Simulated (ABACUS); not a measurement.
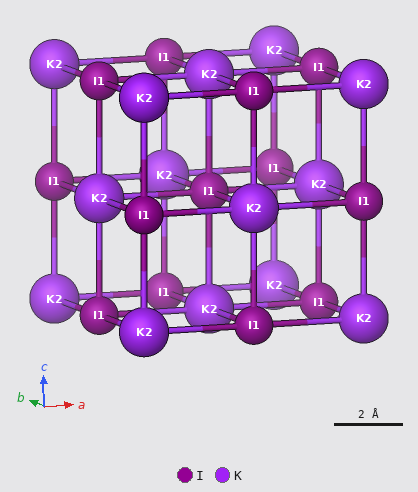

Fig. 1: The structure as given in the input (ball-and-stick view of the cell 4 times as large as that of the calculation, set on its symmetry axes, seen slightly off an axis; atoms are numbered from 1 in the order of the input).

## KI: band-structure run (part 1 of 2)

KI (Fm-3m, 2 atoms in the cell), computed with Kohn-Sham DFT of a periodic cell, PBE, PseudoDojo NC SR 0.5 PBE stringent, no spin polarisation (ABACUS 3.10.1).

The structure derives from an entry of the Crystallography Open Database. It belongs to a series of runs on one base structure; here: bands on the converged density.

### The input
```
INPUT_PARAMETERS
suffix              KI
calculation         nscf
basis_type          lcao
pseudo_dir          ./
orbital_dir         ./
symmetry            -1
dft_functional      pbe
ecutwfc             113.0
pseudo_rcut         10
nspin               1
nbands              27
ks_solver           genelpa
smearing_method     fd
smearing_sigma      0.00367493
scf_thr             1e-07
scf_nmax            100
mixing_type         broyden
mixing_beta         0.7
init_chg            file
out_band            1
```

### File STRU
```
ATOMIC_SPECIES
I 126.9045 I.upf
K 39.0983 K.upf

NUMERICAL_ORBITAL
I_confined-atom_8au_4s4p3d1f.orb
K_confined-atom_10au_4s3p2d1f.orb

LATTICE_CONSTANT
1.8897261246

LATTICE_VECTORS
4.9960983200 0.0000000000 0.0000000000
2.4980491600 4.3267480649 0.0000000000
2.4980491600 1.4422493550 4.0792971963

ATOMIC_POSITIONS
Direct

I
0.0
1
0.5000000000 0.5000000000 0.5000000000 1 1 1

K
0.0
1
0.0000000000 0.0000000000 0.0000000000 1 1 1
```

### File KPT
```
K_POINTS
12
Line
0.00000000 0.00000000 0.00000000 10 // G
0.50000000 0.00000000 0.50000000 10 // X
0.50000000 0.25000000 0.75000000 10 // W
0.37500000 0.37500000 0.75000000 10 // K
0.00000000 0.00000000 0.00000000 10 // G
0.50000000 0.50000000 0.50000000 10 // L
0.62500000 0.25000000 0.62500000 10 // U
0.50000000 0.25000000 0.75000000 10 // W
0.50000000 0.50000000 0.50000000 10 // L
0.37500000 0.37500000 0.75000000 1 // K
0.62500000 0.25000000 0.62500000 10 // U
0.50000000 0.00000000 0.50000000 1 // X
```

Run on 4 threads of Intel Xeon (Granite Rapids), 16 GiB of memory available, shared host.

Run as:
```bash
OMP_NUM_THREADS=1 mpirun -np 4 abacus > log
```

### The program's output
```
ABACUS v3.10.1

               Atomic-orbital Based Ab-initio Computation at UStc

 ------------------------------------------------------------------------------------

 READING GENERAL INFORMATION
                           global_out_dir = OUT.KI/
                           global_in_card = INPUT
                               pseudo_dir = ./
                              orbital_dir = ./
                                    DSIZE = 4
                                    GSIZE = 1

 READING UNITCELL INFORMATION
                                    ntype = 2
                  lattice constant (Bohr) = 1.88973
              lattice constant (Angstrom) = 1

 READING ATOM TYPE 1
                               atom label = I
                      L=0, number of zeta = 4
                      L=1, number of zeta = 4
                      L=2, number of zeta = 3
                      L=3, number of zeta = 1
             number of atom for this type = 1

 READING ATOM TYPE 2
                               atom label = K
                      L=0, number of zeta = 4
                      L=1, number of zeta = 3
                      L=2, number of zeta = 2
                      L=3, number of zeta = 1
             number of atom for this type = 1

                        TOTAL ATOM NUMBER = 2
DIRECT COORDINATES
    atom                   x                   y                   z     mag                  vx                  vy                  vz
taud_I1            0.5000000000        0.5000000000        0.5000000000  0.0000        0.0000000000        0.0000000000        0.0000000000
taud_K1            0.0000000000        0.0000000000        0.0000000000  0.0000        0.0000000000        0.0000000000        0.0000000000

                          Volume (Bohr^3) = 595.079
                             Volume (A^3) = 88.1815

 Lattice vectors: (Cartesian coordinate: in unit of a_0)
              +4.9961                  +0                  +0
             +2.49805            +4.32675                  +0
             +2.49805            +1.44225             +4.0793
 Reciprocal vectors: (Cartesian coordinate: in unit of 2 pi/a_0)
            +0.200156            -0.11556          -0.0817134
                   -0            +0.23112          -0.0817134
                   +0                  -0            +0.24514
 The esolver type has been set to : ksdft_lcao

                PAO radial cut off (Bohr) = 10

 Read in pseudopotential file is I.upf
                     pseudopotential type = NC
          exchange-correlation functional = PBE
                 nonlocal core correction = 1
                        valence electrons = 25
                                     lmax = 3
                           number of zeta = 5
                     number of projectors = 8
                           L of projector = 0
                           L of projector = 0
                           L of projector = 1
                           L of projector = 1
                           L of projector = 2
                           L of projector = 2
                           L of projector = 3
                           L of projector = 3
                PAO radial cut off (Bohr) = 10

 Read in pseudopotential file is K.upf
                     pseudopotential type = NC
          exchange-correlation functional = PBE
                 nonlocal core correction = 1
                        valence electrons = 9
                                     lmax = 2
                           number of zeta = 3
                     number of projectors = 6
                           L of projector = 0
                           L of projector = 0
                           L of projector = 1
                           L of projector = 1
                           L of projector = 2
                           L of projector = 2
     initial pseudo atomic orbital number = 18

 SETUP THE ELECTRONS NUMBER
             electron number of element I = 25
       total electron number of element I = 25
             electron number of element K = 9
       total electron number of element K = 9
            AUTOSET number of electrons:  = 34
                           occupied bands = 17
                                   NLOCAL = 68
                                   NBANDS = 27
                                   NBANDS = 27
                                   NLOCAL = 68

%%%%%%%%%%%%%%%%%%%%%%%%%%%%%%%%%%%%%%%%%%%%%%%%%%%%%%%%%%%%%%%%%%%%%%%%%%%%%%%%%%%%%%%%%%%%%%%%%%%%%%%%%%
 Warning: the number of valence electrons in pseudopotential > 7 for I: [Kr] 4d10 5s2 5p5
 Warning: the number of valence electrons in pseudopotential > 1 for K: [Ar] 4s1
 Pseudopotentials with additional electrons can yield (more) accurate outcomes, but may be less efficient.
 If you're confident that your chosen pseudopotential is appropriate, you can safely ignore this warning.
%%%%%%%%%%%%%%%%%%%%%%%%%%%%%%%%%%%%%%%%%%%%%%%%%%%%%%%%%%%%%%%%%%%%%%%%%%%%%%%%%%%%%%%%%%%%%%%%%%%%%%%%%%

 SETUP THE PLANE WAVE BASIS
 energy cutoff for charge/potential (unit:Ry) = 452
            fft grid for charge/potential = [ 64, 64, 64 ]
                        fft grid division = [ 4, 4, 4 ]
        big fft grid for charge/potential = [ 16, 16, 16 ]
                                     nbxx = 1024
                                     nrxx = 65536

 SETUP PLANE WAVES FOR CHARGE/POTENTIAL
                    number of plane waves = 96545
                         number of sticks = 2773

 PARALLEL PW FOR CHARGE/POTENTIAL
     PROC   COLUMNS(POT)             PW
        1            694          24138
        2            693          24135
        3            693          24136
        4            693          24136
 --------------- sum -------------------
        4           2773          96545
                            number of |g| = 679
                                  max |g| = 40.8638
                                  min |g| = 0.0600938

----------- Double Check Mixing Parameters Begin ------------
mixing_type: broyden
mixing_beta: 0.7
mixing_gg0: 1
mixing_gg0_min: 0.1
mixing_ndim: 8
----------- Double Check Mixing Parameters End ------------

 SETUP K-POINTS
                                    nspin = 1
                                   nkstot = 102
K-POINTS DIRECT COORDINATES
 KPOINTS    DIRECT_X    DIRECT_Y    DIRECT_Z  WEIGHT
       1  0.00000000  0.00000000  0.00000000  1.0000
       2  0.05000000  0.00000000  0.05000000  1.0000
       3  0.10000000  0.00000000  0.10000000  1.0000
       4  0.15000000  0.00000000  0.15000000  1.0000
       5  0.20000000  0.00000000  0.20000000  1.0000
       6  0.25000000  0.00000000  0.25000000  1.0000
       7  0.30000000  0.00000000  0.30000000  1.0000
       8  0.35000000  0.00000000  0.35000000  1.0000
       9  0.40000000  0.00000000  0.40000000  1.0000
      10  0.45000000  0.00000000  0.45000000  1.0000
      11  0.50000000  0.00000000  0.50000000  1.0000
      12  0.50000000  0.02500000  0.52500000  1.0000
      13  0.50000000  0.05000000  0.55000000  1.0000
      14  0.50000000  0.07500000  0.57500000  1.0000
      15  0.50000000  0.10000000  0.60000000  1.0000
      16  0.50000000  0.12500000  0.62500000  1.0000
      17  0.50000000  0.15000000  0.65000000  1.0000
      18  0.50000000  0.17500000  0.67500000  1.0000
      19  0.50000000  0.20000000  0.70000000  1.0000
      20  0.50000000  0.22500000  0.72500000  1.0000
      21  0.50000000  0.25000000  0.75000000  1.0000
      22  0.48750000  0.26250000  0.75000000  1.0000
      23  0.47500000  0.27500000  0.75000000  1.0000
      24  0.46250000  0.28750000  0.75000000  1.0000
      25  0.45000000  0.30000000  0.75000000  1.0000
      26  0.43750000  0.31250000  0.75000000  1.0000
      27  0.42500000  0.32500000  0.75000000  1.0000
      28  0.41250000  0.33750000  0.75000000  1.0000
      29  0.40000000  0.35000000  0.75000000  1.0000
      30  0.38750000  0.36250000  0.75000000  1.0000
[... 72 further k points ...]

           k-point number in this process = 102
       minimum distributed K point number = 102

[... K-POINTS CARTESIAN COORDINATES: 102 rows ...]

[... K-POINTS DIRECT COORDINATES: 102 rows ...]

 SETUP PLANE WAVES FOR WAVE FUNCTIONS
     energy cutoff for wavefunc (unit:Ry) = 113
              fft grid for wave functions = [ 64, 64, 64 ]
                    number of plane waves = 13851
                         number of sticks = 757

 PARALLEL PW FOR WAVE FUNCTIONS
     PROC   COLUMNS(POT)             PW
        1            189           3462
        2            189           3463
        3            189           3462
        4            190           3464
 --------------- sum -------------------
        4            757          13851

 SET NONLOCAL PSEUDOPOTENTIAL PROJECTORS
 SET NONLOCAL PSEUDOPOTENTIAL PROJECTORS
 max number of nonlocal projetors among all species is 8

 -------------------------------------------
 NONSELF-CONSISTENT
 -------------------------------------------

 SETUP SEARCHING RADIUS FOR PROGRAM TO SEARCH ADJACENT ATOMS
                  longest orb rcut (Bohr) = 10
   longest nonlocal projector rcut (Bohr) = 1.78
                     search radius (Bohr) = 23.6
              searching radius is (Bohr)) = 23.6
         searching radius unit is (Bohr)) = 1.89
                         PeriodicBoundary = 1
                        Radius(unit:lat0) = 12.5
                                   glayer = [ 5, 5, 5 ]
                             glayer_minus = [ 4, 4, 4 ]

Find the coordinate range of the input atom(unit:lat0).
                                  min_tau = [ -40, -23.1, -16.3 ]
                                  max_tau = [ 45, 26, 18.4 ]
                                BoxNumber = [ 9, 9, 9 ]
```
